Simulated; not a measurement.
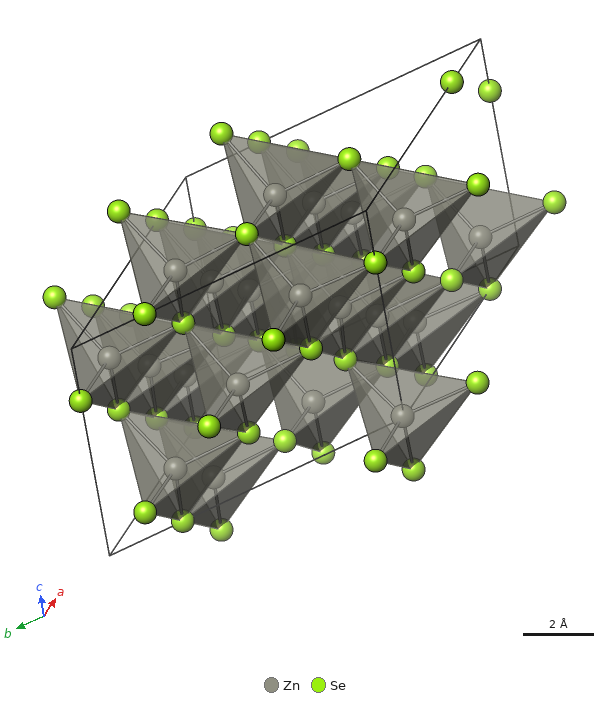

**Figure 1.** The input geometry (polyhedral view of the cell of the calculation, seen at an oblique angle; polyhedra are completed across the faces of the cell).

**Geometry relaxation of Zn$_{15}$Se$_{16}$ (part 1 of 3)**

Zn$_{15}$Se$_{16}$ (defect cell, 31 atoms in the cell), computed with DFT LDA, scalar-relativistic, plane waves, PAW, no spin polarisation.

The structure derives from a Materials Project entry. It belongs to a series of runs on one base structure; here: Zn vacancy (site a), charge +0, atoms relaxed at the host's cell, started again with a moment of 0 μB.

**Output**
```
Engine: dft, x86_64-unknown-linux-gnu
Pseudopotentials: kind: paw
Pseudopotential: Zn, paw, valence charge 12, recommended cutoff 420 eV (normal), Zn.paw
Pseudopotential: Se, paw, valence charge 16, recommended cutoff 420 eV (normal), Se.paw
Functional definition: SPW92
  exchange = slater_x
  correlation = pw_c
Crystal: 31 atoms, lattice volume = 690.315 Å³
Basis set: ecut = 420 eV, 13571 PW (Γ), exchange–correlation on 144×144×144 points (8 copies of the dense FFT grid, shifted against one another)
Bands: 262, of which v1, the nominal top of the filled ones, is band 218 counted from 1 (217 counted from 0)
Symmetry: 1 space group operations
Space group: P1 (ITA 1), of the structure as read, at distance tolerance 8.8e-5 Å
k-points: 4 of 8 (time reversal used)
Non-local potential: Zn, projectors of the file, l = 0: 2, l = 1: 2, l = 2: 3, l = 3: 1
Non-local potential: Se, projectors of the file, l = 0: 2, l = 1: 2, l = 2: 3, l = 3: 1
PAW form: soft (Blöchl's): semilocal exchange-correlation on the pseudo side does not see the compensation charge
PAW frozen core: Zn, regenerated for the run's functional, and the local potential with it (the file was generated under x = pbe(κ = 0.804, μ = 0.2195149727645171), c = pbe(β = 0.06672455060314922))
PAW frozen core: Se, regenerated for the run's functional, and the local potential with it (the file was generated under x = pbe(κ = 0.804, μ = 0.2195149727645171), c = pbe(β = 0.06672455060314922))
PAW one-centre angular grid: Zn, 590 points (default); XC on 64 Gauss nodes
PAW one-centre angular grid: Se, 590 points (default); XC on 64 Gauss nodes
Initial density: superposition of atomic densities (neutral atoms: chi_scale 0, normalization atom), corrected by the library's trained network
Initial wavefunctions: pseudopotential atomic-orbital guess
Functional: x = slater, c = lda
SCF iter   1: F=—  HF=-134844.018741 eV  |F-HF|=—  |Δ(HF+E_count)|=         —  Δρ=7.11e-3  dr2=6.02e-1  ethr=1.77e-3  ⟨swp⟩=6.0  Hψ=4088  notcnv=0  defer=12
preconditioner: auto → LDOS  [insulator: Δε(μ)=0.069 eV  Ē_g=11.023 eV  σ=0.010 eV  W_gap=0.77  n_scr=200 (ndim 8)  ℏωp=23.5 eV  f_vac=0.102  D(μ)=102.32/eV (n_scr^D=1600)  ε∞_Penn≈5.5  β→1.0]
SCF iter   2: F=—  HF=-134843.999755 eV  |F-HF|=—  |Δ(HF+E_count)|=   1.90e-2  Δρ=6.24e-3  dr2=4.87e-1  ethr=1.38e-4  ⟨swp⟩=2.0  Hψ=1731  notcnv=0  defer=141
SCF iter   3: F=—  HF=-134843.952153 eV  |F-HF|=—  |Δ(HF+E_count)|=   4.76e-2  Δρ=3.93e-3  dr2=3.83e-1  ethr=1.12e-4  ⟨swp⟩=2.0  Hψ=1430  notcnv=0  defer=141
SCF iter   4: F=—  HF=-134843.941077 eV  |F-HF|=—  |Δ(HF+E_count)|=   1.11e-2  Δρ=3.72e-3  dr2=3.38e-1  ethr=8.79e-5  ⟨swp⟩=2.0  Hψ=935  notcnv=0  defer=141
SCF iter   5: F=—  HF=-134843.915971 eV  |F-HF|=—  |Δ(HF+E_count)|=   2.51e-2  Δρ=3.02e-3  dr2=2.30e-1  ethr=7.76e-5  ⟨swp⟩=2.0  Hψ=941  notcnv=0  defer=141
SCF iter   6: F=—  HF=-134843.885717 eV  |F-HF|=—  |Δ(HF+E_count)|=   3.03e-2  Δρ=1.95e-3  dr2=7.63e-2  ethr=5.28e-5  ⟨swp⟩=2.0  Hψ=1242  notcnv=0  defer=141
SCF iter   7: F=—  HF=-134843.876124 eV  |F-HF|=—  |Δ(HF+E_count)|=   9.59e-3  Δρ=1.51e-3  dr2=2.52e-2  ethr=1.75e-5  ⟨swp⟩=2.0  Hψ=1430  notcnv=0  defer=141
SCF iter   8: F=—  HF=-134843.872008 eV  |F-HF|=—  |Δ(HF+E_count)|=   4.12e-3  Δρ=1.11e-3  dr2=1.16e-2  ethr=5.78e-6  ⟨swp⟩=2.0  Hψ=1430  notcnv=0  defer=141
SCF iter   9: F=—  HF=-134843.870691 eV  |F-HF|=—  |Δ(HF+E_count)|=   1.32e-3  Δρ=7.75e-4  dr2=5.70e-3  ethr=2.66e-6  ⟨swp⟩=2.0  Hψ=961  notcnv=0  defer=141
SCF iter  10: F=—  HF=-134843.869329 eV  |F-HF|=—  |Δ(HF+E_count)|=   1.36e-3  Δρ=3.32e-4  dr2=1.34e-3  ethr=1.31e-6  ⟨swp⟩=2.0  Hψ=1418  notcnv=0  defer=141
SCF iter  11: F=—  HF=-134843.869135 eV  |F-HF|=—  |Δ(HF+E_count)|=   1.95e-4  Δρ=2.10e-4  dr2=7.02e-4  ethr=3.07e-7  ⟨swp⟩=2.0  Hψ=1396  notcnv=0  defer=141
SCF iter  12: F=—  HF=-134843.869099 eV  |F-HF|=—  |Δ(HF+E_count)|=   3.54e-5  Δρ=1.54e-4  dr2=5.14e-4  ethr=1.61e-7  ⟨swp⟩=1.0  Hψ=907  notcnv=0  defer=141
SCF iter  13: F=—  HF=-134843.869068 eV  |F-HF|=—  |Δ(HF+E_count)|=   3.16e-5  Δρ=1.32e-4  dr2=3.77e-4  ethr=1.18e-7  ⟨swp⟩=1.0  Hψ=907  notcnv=0  defer=141
SCF iter  14: F=—  HF=-134843.869034 eV  |F-HF|=—  |Δ(HF+E_count)|=   3.40e-5  Δρ=1.13e-4  dr2=2.28e-4  ethr=8.66e-8  ⟨swp⟩=2.2  Hψ=1084  notcnv=0  defer=141
SCF iter  15: F=—  HF=-134843.869010 eV  |F-HF|=—  |Δ(HF+E_count)|=   2.35e-5  Δρ=8.29e-5  dr2=1.36e-4  ethr=5.24e-8  ⟨swp⟩=2.0  Hψ=1372  notcnv=0  defer=141
SCF iter  16: F=—  HF=-134843.869002 eV  |F-HF|=—  |Δ(HF+E_count)|=   8.19e-6  Δρ=6.31e-5  dr2=9.17e-5  ethr=3.11e-8  ⟨swp⟩=1.0  Hψ=907  notcnv=0  defer=141
SCF iter  17: F=—  HF=-134843.868999 eV  |F-HF|=—  |Δ(HF+E_count)|=   3.29e-6  Δρ=6.10e-5  dr2=6.01e-5  ethr=2.10e-8  ⟨swp⟩=2.0  Hψ=1286  notcnv=0  defer=141
SCF iter  18: F=—  HF=-134843.868993 eV  |F-HF|=—  |Δ(HF+E_count)|=   5.53e-6  Δρ=4.34e-5  dr2=3.33e-5  ethr=1.38e-8  ⟨swp⟩=2.0  Hψ=1080  notcnv=0  defer=141
SCF iter  19: F=-134843.868979 eV  HF=-134843.868990 eV  |F-HF|=1.05e-5  |Δ(HF+E_count)|=   3.63e-6  Δρ=2.86e-5  dr2=1.27e-5  ethr=3.58e-9  ⟨swp⟩=13.8  Hψ=9632  notcnv=0
SCF 1 converged in 19 iterations: F = -134843.868979 eV  dr2 = 1.27e-5
  greatest PAW one-centre occupation: 1.000 electrons in one spin orbital (limit 2), on the Se atom at site 15 (counted from 0), in its partial waves of l = 2
relax step   1: F+E_penalty+E_count = -134843.86897899 eV  Δ(F+E_penalty+E_count) = +0.000e0 eV  max|allowed force component| = 1.772e-2 eV/Å  Δτ_max = 0.0000 Å  (19 SCF iters, dr2 threshold 1.56e-5 eV, accepted)
Initial density: handed on by an earlier stage of this run
Initial wavefunctions: those handed on with the density
iter 1 solved again at ethr=2.91e-9 eV; its pass at ethr=3.10e-3 eV (dr2=1.27e-5 eV) is discarded
SCF iter   1: F=—  HF=-134843.868990 eV  |F-HF|=—  |Δ(HF+E_count)|=         —  Δρ=2.86e-5  dr2=1.27e-5  ethr=2.91e-9  ⟨swp⟩=1.0  Hψ=2468  notcnv=0
preconditioner: auto → LDOS  [insulator: Δε(μ)=0.049 eV  Ē_g=11.047 eV  σ=0.010 eV  W_gap=0.80  n_scr=200 (ndim 8)  ℏωp=23.5 eV  f_vac=0.090  D(μ)=104.94/eV (n_scr^D=1720)  ε∞_Penn≈5.5  β→1.0]
SCF iter   2: F=—  HF=-134843.868990 eV  |F-HF|=—  |Δ(HF+E_count)|=   5.06e-7  Δρ=2.58e-5  dr2=1.02e-5  ethr=2.91e-9  ⟨swp⟩=2.0  Hψ=1207  notcnv=0
SCF iter   3: F=—  HF=-134843.868990 eV  |F-HF|=—  |Δ(HF+E_count)|=   4.25e-7  Δρ=2.13e-5  dr2=8.45e-6  ethr=2.35e-9  ⟨swp⟩=2.0  Hψ=1207  notcnv=0
SCF iter   4: F=—  HF=-134843.868989 eV  |F-HF|=—  |Δ(HF+E_count)|=   6.65e-7  Δρ=1.35e-5  dr2=4.45e-6  ethr=1.94e-9  ⟨swp⟩=1.8  Hψ=910  notcnv=0
SCF iter   5: F=—  HF=-134843.868989 eV  |F-HF|=—  |Δ(HF+E_count)|=   3.62e-7  Δρ=8.01e-6  dr2=1.31e-6  ethr=1.02e-9  ⟨swp⟩=1.5  Hψ=909  notcnv=0
SCF iter   6: F=—  HF=-134843.868989 eV  |F-HF|=—  |Δ(HF+E_count)|=   5.58e-8  Δρ=6.51e-6  dr2=6.75e-7  ethr=2.99e-10  ⟨swp⟩=2.0  Hψ=1235  notcnv=0
SCF iter   7: F=—  HF=-134843.868988 eV  |F-HF|=—  |Δ(HF+E_count)|=   5.27e-8  Δρ=4.42e-6  dr2=4.06e-7  ethr=1.55e-10  ⟨swp⟩=2.2  Hψ=1218  notcnv=0
SCF iter   8: F=—  HF=-134843.868988 eV  |F-HF|=—  |Δ(HF+E_count)|=   2.73e-8  Δρ=3.77e-6  dr2=2.96e-7  ethr=9.31e-11  ⟨swp⟩=1.0  Hψ=907  notcnv=0
SCF iter   9: F=—  HF=-134843.868988 eV  |F-HF|=—  |Δ(HF+E_count)|=   4.05e-8  Δρ=2.75e-6  dr2=1.16e-7  ethr=6.79e-11  ⟨swp⟩=2.0  Hψ=981  notcnv=0
SCF iter  10: F=-134843.868988 eV  HF=-134843.868988 eV  |F-HF|=3.91e-8  |Δ(HF+E_count)|=   1.53e-8  Δρ=1.72e-6  dr2=4.40e-8  ethr=2.29e-11  ⟨swp⟩=8.8  Hψ=6992  notcnv=0
SCF 2 converged in 10 iterations: F = -134843.868988 eV  dr2 = 4.40e-8
relax step   2: F+E_penalty+E_count = -134843.86898836 eV  Δ(F+E_penalty+E_count) = -9.368e-6 eV  max|allowed force component| = 1.784e-2 eV/Å  Δτ_max = 0.0000 Å  (10 SCF iters, accepted)
```

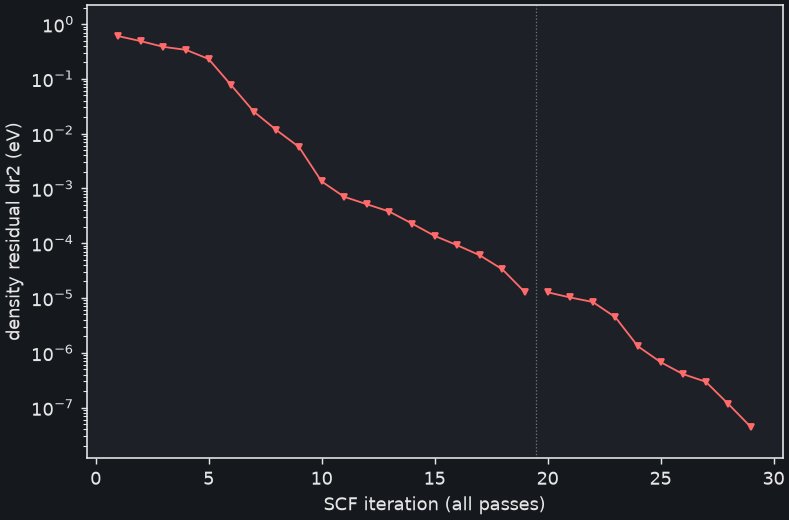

**Figure 2.** Convergence of the self-consistent field: density residual dr2 against the SCF iteration. The dotted lines part the SCF passes of the relaxation: geometry steps, rejected trials and re-solves on a re-selected basis. The passes take 19 and 10 iterations.

```
SCF converged after 10 iterations
Free energy (F): -134843.868988 eV
Harris-Foulkes:  -134843.868988 eV  (|F-HF|=3.91e-8)
Internal energy: -134843.863739 eV  (E = F + TS)
E sigma→0 (E₀):  -134843.866363 eV
Entropy (-TS):   -0.005250 eV (-0.169 meV/atom)
Fermi energy:    6.523036 eV
--- Per-component energies (eV) ---
  E_band       = -6211.377688
  E_kinetic    = 3889.482232
  E_local      = -68097.375078  (includes V_loc(G=0)·N_el)
  E_nonlocal   = -180.719033
  E_hartree    = 31552.177854
  E_xc         = -3694.308189
  E_vxc        = -2383.883036  (∫ρ·V_xc dr)
  E_paw        = -55568.882458  (= ΣΔE_a)
  E_vpaw       = -2543.222279  (= ΣTr[D̂ρ^β])
  E_aug_tail   = -0.014837  (compensation charges beyond the density's cutoff)
  E_ewald      = -42803.059146
  E_core_change = 58.834916  (= ΣΔE_core)
  E_smearing   = -0.005250  (= −TS)
  E_closure    = 0.000000  (closes the sum)
  Σ components = -134843.868988   (vs F -134843.868988, Δ=0.00e0)
--- Forces (eV/Å), atoms counted from 1 ---
  atom   1  Zn     0.00188820     0.00215627    -0.00069067
  atom   2  Zn     0.00097391     0.00054159    -0.00054249
  atom   3  Zn     0.00129986    -0.00031175     0.00056625
  atom   4  Zn    -0.00138315    -0.00250023     0.00072960
  atom   5  Zn    -0.00061468     0.00288568     0.00331845
  atom   6  Zn    -0.00184678     0.00467970    -0.00500664
  atom   7  Zn    -0.00900569    -0.00003820     0.00084061
  atom   8  Zn    -0.00363210    -0.00390262     0.00134189
  atom   9  Zn     0.00374417    -0.00494880    -0.00600634
  atom  10  Zn    -0.00602229    -0.00174087     0.00272631
  atom  11  Zn     0.00183760    -0.00558318    -0.00574168
  atom  12  Zn     0.00044945     0.00117667     0.00135544
  atom  13  Zn    -0.00183801     0.00292135    -0.00658343
  atom  14  Zn     0.00166117    -0.00107884     0.00209376
  atom  15  Zn     0.00475769    -0.00127354    -0.00059777
  atom  16  Se    -0.01033772     0.00261229     0.00694723
  atom  17  Se    -0.00108823    -0.00170338     0.00590717
  atom  18  Se    -0.00859256     0.00336410    -0.00024568
  atom  19  Se    -0.01133136     0.00196746     0.00194275
  atom  20  Se     0.00336349     0.00670556    -0.00315014
  atom  21  Se    -0.00307982    -0.00536436    -0.00511120
  atom  22  Se     0.00700322     0.00499260    -0.00288152
  atom  23  Se    -0.00780259    -0.00229092     0.00312366
  atom  24  Se     0.01378885    -0.00308060     0.00296545
  atom  25  Se     0.00700288    -0.00016600    -0.00163020
  atom  26  Se    -0.00771588     0.00320497    -0.00560525
  atom  27  Se     0.00900080    -0.00361377     0.00323039
  atom  28  Se     0.00379815     0.00940772     0.01352453
  atom  29  Se     0.00926644    -0.00064656     0.00362227
  atom  30  Se     0.00679639     0.00945839    -0.00046120
  atom  31  Se    -0.00234175    -0.01783699    -0.01000511
  max |Σ_I F_I| component: 2.36e-5 eV/Å
--- Band table (eV) ---
  k-point 0: bands = ["-40.4074", "-40.4073", "-40.4068", "-40.4067", "-40.4066", "-40.4066", "-40.4065", "-40.4064", "-40.4064", "-40.4063", ... 52 levels left out ..., "-40.2370", "-40.2368", "-40.2368", "-40.2362", "-40.2355", "-40.2350", "-40.2268", "-40.2266", "-40.2262", "-40.2261", "-40.2258", "-40.2254", "-40.2242", "-40.2238", "-40.2238", "-40.2236", "-40.2228", "-40.2210", "-6.3945", "-6.3939", "-6.3933", "-6.2518", "-5.8119", "-5.8116", "-5.8110", "-5.8108", "-5.8100", "-5.8092", "-5.8090",
      "-5.8084", "-5.5900", "-5.4999", "-5.4987", "-5.4983", "0.0203", "0.0206", "0.0210", "0.0284", "0.0287", "0.0289", "0.0311", "0.0320", "0.0327", "0.0455", "0.0455", "0.0460", "0.0538", "0.0539", "0.0540", "0.0603", "0.0603", "0.0605", "0.0868", "0.0912", "0.0914", "0.0957", "0.0958", "0.0960", "0.1444", "0.1454", "0.1456", "0.1641", "0.1643", "0.1647", "0.1680", "0.1681", "0.1693", "0.2288", "0.2293",
      "0.2296", "0.2530", "0.2530", "0.2532", "0.2560", "0.2560", "0.2561", "0.2805", "0.2806", "0.2871", "0.3623", "0.3624", "0.3625", "0.3665", "0.3666", "0.3668", "0.3742", "0.3745", "0.3746", "0.3869", "0.3872", "0.4011", "0.4012", "0.4013", "0.4026", "0.4036", "0.4037", "0.4040", "0.4765", "0.4767", "0.4769", "0.5101", "0.5107", "0.5222", "0.5223", "0.5224", "0.5236", "0.5237", "0.5239", "0.5709",
      "1.9200", "1.9205", "1.9242", "1.9643", "1.9651", "1.9929", "1.9936", "1.9941", "1.9974", "1.9983", "1.9988", "2.9037", "3.6160", "3.6169", "3.6173", "3.9171", "4.1573", "4.1574", "4.1718", "4.1723", "4.1747", "4.2364", "4.2370", "4.2376", "4.3665", "4.3676", "4.3680", "4.9217", "5.0793", "5.0795", "5.0799", "5.1143", "5.1172", "5.1446", "5.1760", "5.1769", "5.1778", "5.4944", "5.4958", "5.4961",
      "6.3229", "6.3240", "6.3242", "6.3245", "6.3246", "6.5660", "6.5674", "6.5677", "9.5912", "9.5924", "9.5928", "9.8366", "10.3955", "10.3990", "10.4914", "10.4920", "10.4929", "10.4992", "10.5000", "10.5015", "10.6440", "10.6481", "10.6498", "11.1404", "12.3364", "12.3382", "12.3393", "12.4352", "12.4389", "12.4414", "12.5084", "12.5135", "12.5755", "12.5763", "12.5771", "13.2136", "13.2151", "13.2630", "13.2631", "13.2649",
      "13.3398", "13.3469", "13.3483", "13.3493", "13.7319", "13.7331", "13.7339", "14.1959", "14.3379", "14.3388", "14.3399"]
  k-point 1: bands = ["-40.4074", "-40.4073", "-40.4068", "-40.4067", "-40.4066", "-40.4065", "-40.4065", "-40.4064", "-40.4064", "-40.4063", ... 52 levels left out ..., "-40.2370", "-40.2368", "-40.2368", "-40.2362", "-40.2355", "-40.2350", "-40.2268", "-40.2266", "-40.2262", "-40.2261", "-40.2258", "-40.2254", "-40.2242", "-40.2238", "-40.2238", "-40.2236", "-40.2228", "-40.2210", "-6.6113", "-6.1929", "-6.1521", "-6.1515", "-6.0972", "-5.9283", "-5.9079", "-5.9075", "-5.8712", "-5.7402", "-5.7017",
      "-5.7010", "-5.6624", "-5.4791", "-5.4494", "-5.4484", "-0.0269", "-0.0085", "0.0041", "0.0048", "0.0205", "0.0240", "0.0243", "0.0256", "0.0505", "0.0571", "0.0634", "0.0687", "0.0692", "0.0708", "0.0788", "0.0804", "0.0805", "0.0859", "0.0862", "0.0864", "0.0894", "0.0927", "0.1012", "0.1084", "0.1085", "0.1196", "0.1226", "0.1399", "0.1403", "0.1566", "0.1583", "0.1661", "0.1664", "0.2171", "0.2174",
      "0.2302", "0.2723", "0.2894", "0.2899", "0.3179", "0.3225", "0.3227", "0.3230", "0.3357", "0.3385", "0.3465", "0.3476", "0.3493", "0.3494", "0.3557", "0.3638", "0.3641", "0.3643", "0.3717", "0.3760", "0.3762", "0.3769", "0.3772", "0.3836", "0.3893", "0.4003", "0.4005", "0.4033", "0.4123", "0.4144", "0.4183", "0.4434", "0.4435", "0.4485", "0.5597", "0.5601", "0.5836", "0.5851", "0.6217", "0.6222",
      "1.7913", "1.7918", "1.7964", "1.8210", "1.8452", "1.8809", "1.9754", "1.9998", "2.0012", "2.3186", "2.7473", "3.2617", "3.2629", "3.2639", "3.5861", "3.6019", "3.6756", "3.6782", "4.0780", "4.1391", "4.2587", "4.2597", "4.3335", "4.7835", "4.7845", "4.9269", "4.9521", "4.9532", "4.9550", "5.0013", "5.0075", "5.0198", "5.0221", "5.0623", "5.2070", "5.2096", "5.4387", "5.6492", "5.7858", "5.8761",
      "5.8770", "5.8810", "5.9434", "6.1024", "6.1054", "6.1339", "6.5147", "6.5169", "9.6597", "9.9521", "10.2087", "10.2113", "10.2597", "10.3369", "10.5392", "10.6006", "10.6019", "10.9887", "11.0608", "11.0701", "11.0973", "11.0996", "11.3803", "11.4159", "11.4789", "11.4840", "11.6087", "11.6746", "11.8004", "11.8060", "11.8584", "12.4551", "12.7827", "12.8047", "12.8078", "12.8107", "12.8666", "12.8683", "12.9073", "13.3375",
      "13.3400", "13.4687", "13.4739", "13.5030", "13.5082", "13.5562", "13.5871", "13.5918", "13.5979", "13.6239", "13.6415"]
```

The LDA relaxation behind this (31 atoms in its input) took 1.9 min of wall time on 4 threads of Intel Xeon at 2.7 GHz, with a peak memory of 3.4 GiB. Launch command: `dft run input.yaml --threads 4 --pin off --max-ram 8192MiB --backend cpu --events-out ev --progress --plain --runs-dir out`. The machine was shared, and the program was a development build.
